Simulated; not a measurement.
KSrNbBiO₆. A set of calculations on one system.

Space group F-43m; not relaxed (largest force 0.4 eV/Å); the calculation finds a residual pressure of about −2 GPa at this fixed cell. It comes out metallic: the primitive cell's electron count is odd and spin wasn't tried, so the real compound may order its spins or charges. The cell comes from a database of computed structures, not from a measurement.

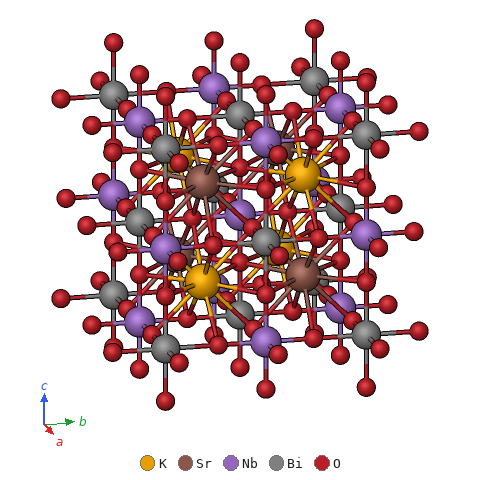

The conventional cell.

Input

```
crystal:
  lattice:
    - [0.0, 4.23232694, 4.23232694]
    - [4.23232694, 0.0, 4.23232694]
    - [4.23232694, 4.23232694, 0.0]
  atoms:
    - { symbol: K, position: [0.25, 0.25, 0.25] }
    - { symbol: Sr, position: [0.75, 0.75, 0.75] }
    - { symbol: Nb, position: [0.5, 0.5, 0.5] }
    - { symbol: Bi, position: [0.0, 0.0, 0.0] }
    - { symbol: O, position: [0.737135, 0.262865, 0.262865] }
    - { symbol: O, position: [0.262865, 0.737135, 0.737135] }
    - { symbol: O, position: [0.737135, 0.737135, 0.262865] }
    - { symbol: O, position: [0.262865, 0.262865, 0.737135] }
    - { symbol: O, position: [0.262865, 0.737135, 0.262865] }
    - { symbol: O, position: [0.737135, 0.262865, 0.737135] }
basis:
  ecutwfc: 420
  fft_grid_basis: typed
kpoints:
  mp_grid: { grid: [6, 6, 6] }
hamiltonian:
  xc: pbe
  pseudopotentials: { kind: paw }
scf:
  occupations: { method: gaussian, width: 0.05 }
output:
  forces: true
  stress: true
  eigenvalues: true
  bader: true
  write_density: true
  volumetric_format: npy
  elf: true
```

Command:

```sh
dft run input.yaml --threads 2 --pin off --max-ram 4096MiB --backend cpu --events-out ev --progress --plain --runs-dir out
```

The picture shows the conventional cell (a = 8.46 Å, b = 8.46 Å, c = 8.46 Å, α = 90.00°, β = 90.00°, γ = 90.00°).

Level of theory: DFT PBE, scalar-relativistic, plane waves, PAW.

Core electrons are frozen (PAW), so the maps are meaningful between the atoms, not at the nuclei.

Part 1: Bonding charge

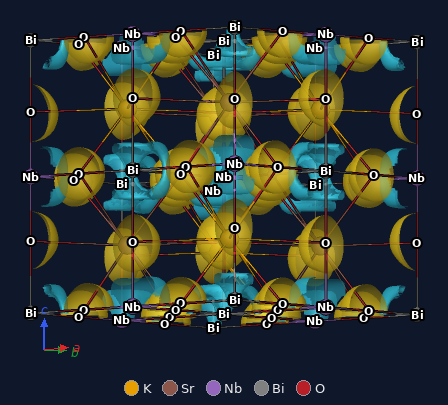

Bonding charge density, ρ(crystal) − Σ ρ(neutral atoms): yellow surfaces at +0.08 and cyan ones at −0.08 e/Å³, in the conventional cell seen at an oblique angle (the regions close to the nuclei are left out). Cores are masked to 1.0 Å (K), 1.0 Å (Sr), 1.0 Å (Nb), 0.9 Å (Bi) and 0.6 Å (O).

> Where does charge go when the atoms form this crystal?

Nb–O (2.01 Å): Δρ is +0.03 e/Å³ at the midpoint (inside or at the edge of a masked core, so read it with care). Bi–O (2.23 Å): Δρ is −0.005 e/Å³ at the midpoint (close to a masked core, so read it with care). K–O (2.99 Å): Δρ is −0.008 e/Å³ at the midpoint, so little or no bond charge builds up halfway. O–Sr (2.99 Å): Δρ is −0.013 e/Å³ at the midpoint, so little or no bond charge builds up halfway. Over the whole cell, outside the masked cores, the largest gain, 0.22 e/Å³, lies 0.7 Å from an oxygen nucleus and 1.3 Å from a niobium one, and the largest loss lies at the edge of the masked core of Nb. The rearranged charge, half the integral of |Δρ|, is about 0.29 e an atom. Bader charges: K +0.84, Sr +1.65, Nb +2.70, Bi +2.13 and O −1.22 e.

Part 2: One group of states

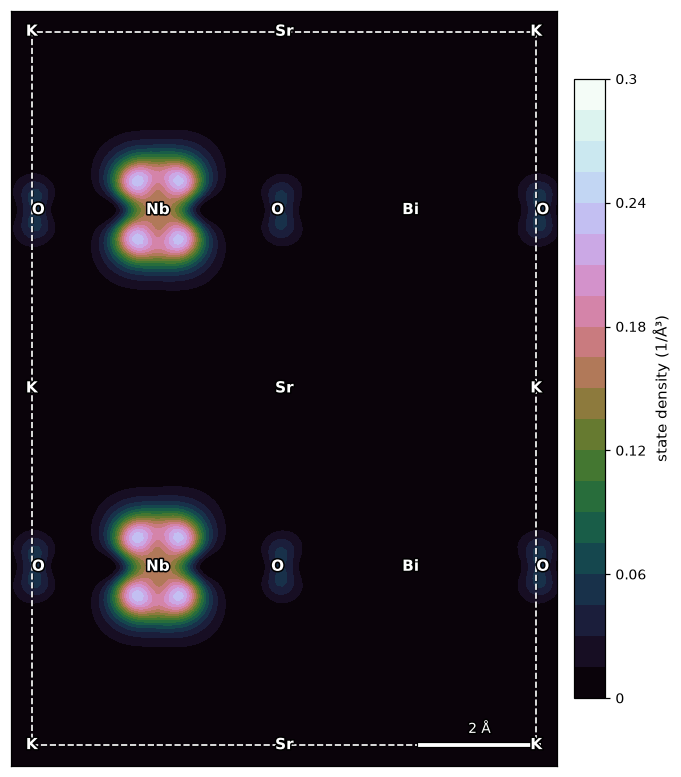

Density of the Kohn–Sham states from +2.4 to +3.4 eV about the Fermi level (a separate group of bands), scaled to one electron a cell: a map on the (110) plane of the conventional cell.

> Which atoms and orbitals make up these states?

Löwdin projections on the PAW files' atomic orbitals give Nb 4d (65 %) and O 2p (25 %).
In space (atomic cells sized by Bader volumes) the density divides as Nb about 50 %, O about 45 %, Sr little, Bi little and K little.
It nearly vanishes midway along the shortest Nb–O contact.
It nearly vanishes midway along the shortest Bi–O contact.
The group holds 6 electrons when full, in the cell of the calculation (10 atoms).
Little of the density lies between the atoms' surroundings.

Part 3: Moving an atom

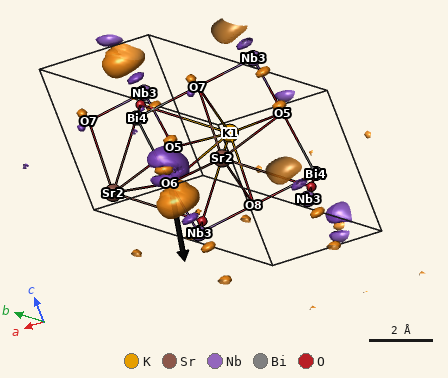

O6 was moved by 0.15 Å along [2 −1 −2] in the axes of the cell drawn (arrow, not to scale). Change of the density less the rigid motion of the neutral atom's own density: orange surfaces at +0.03 and purple ones at −0.03 e/Å³, in the cell of the calculation (origin moved) seen at an oblique angle.

Not relaxed before the move (largest force 0.4 eV/Å).

> Describe the electronic response.

About 0.22 e is rearranged in the cell. Outside the cores the largest gain, 0.12 e/Å³, lies 0.7 Å from an oxygen nucleus and 1.2 Å from a niobium one, and the largest loss lies at the edge of the masked core of O.

> How much does the computed force on the atom change?

The force on it changes by 2.34 eV/Å along the move, against it: a stiffness of about 16 eV/Å² for this sublattice shift.

Part 4: Taking out a sublattice

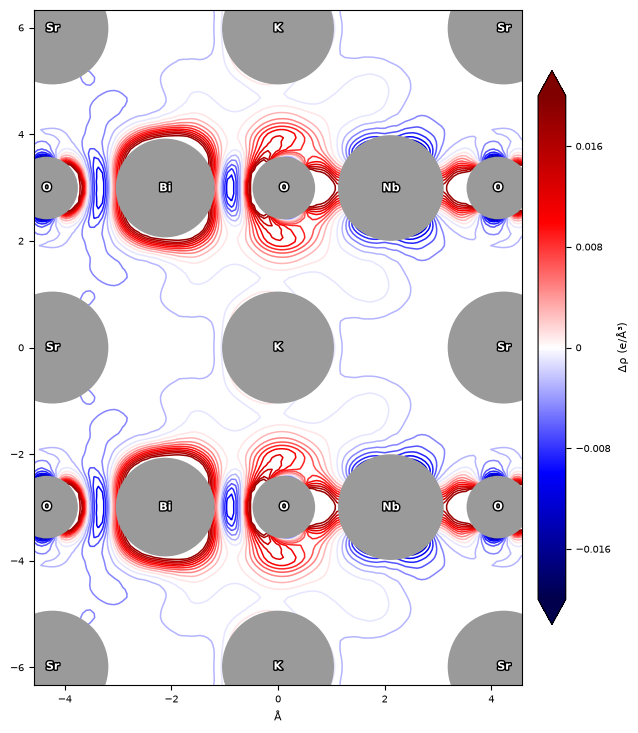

Density of the crystal less the densities of its K sublattice and of the rest (Sr, Nb, Bi and O), each computed alone with the atoms in place (the rest with spin, the K sublattice without): a map on the (101) plane of the conventional cell, with grey discs over the atomic cores. Cores are masked to 1.0 Å (K), 1.0 Å (Sr), 1.0 Å (Nb), 0.9 Å (Bi) and 0.6 Å (O).

> How does charge move when the K sublattice is put in?

Over the whole cell, outside the masked cores, the largest gain lies at the edge of the masked core of O, and the largest loss, 0.012 e/Å³, lies 1.0 Å from an oxygen nucleus and 1.2 Å from a bismuth one.
About 0.4 e is rearranged for each K atom.
By Bader's partition K carries +0.84 e, so it gives electrons to the rest.

> What is E(crystal) − E(K sublattice) − E(rest) for each K atom?

E(crystal) − E(K sublattice) − E(rest) is −4.3 eV for each K atom (negative: bound). The references are the frozen sublattices, not the elements, so this isn't a formation energy. A moment in a sublattice run without spin would make it less negative.

Run times: 65 s (base cell), 13 s (state densities), 2.6 min (moved atom), 88 s (the rest) and 3.1 s (sublattice K), on 2 threads of Arm Neoverse N1, on a shared host.
